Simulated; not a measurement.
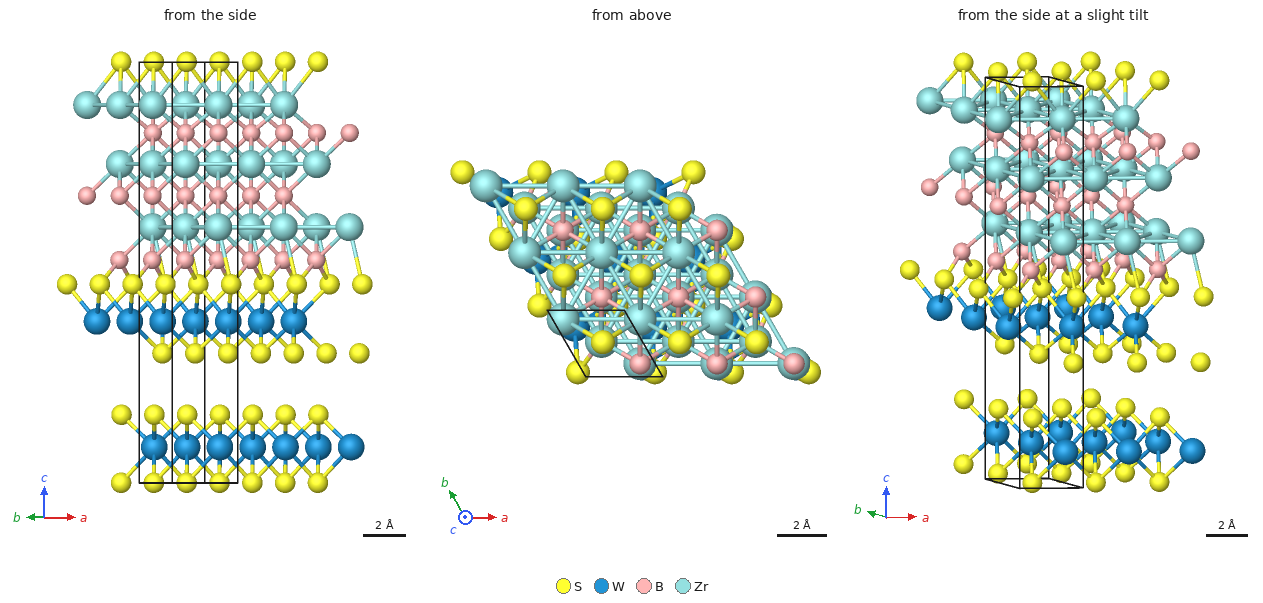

A ball-and-stick picture of a periodic stack of two materials, seen from the side, from above and from the side at a slight tilt; the box is the simulation cell in a reduced setting, and 3×3 cells are drawn in the plane (a layer on the cell's face shows at both ends).

Q: Describe the two parts of the stack.

A: WS2 (0 0 1) (R3m, 6 atoms) and ZrB (1 1 1) (Fm-3m, 6 atoms).

Q: Give the in-plane cell and the period of the stack.

A: The in-plane vectors are 3.16 and 3.16 Å long, those of WS2, to which ZrB is strained; the stack repeats after 20.2 Å.

The atoms and the stacking vector were relaxed with DFT PBE+D3(BJ), scalar-relativistic, plane waves, PAW, the in-plane cell held. The two parents, named as they started, are listed structures, not always the stable forms, and thin layers can change their stacking on relaxation.

Timing: the PBE+D3(BJ) cell relaxation behind this (12 atoms in its input) needed 13 min of wall time on 2 threads (processor not recorded). The program was a development build.
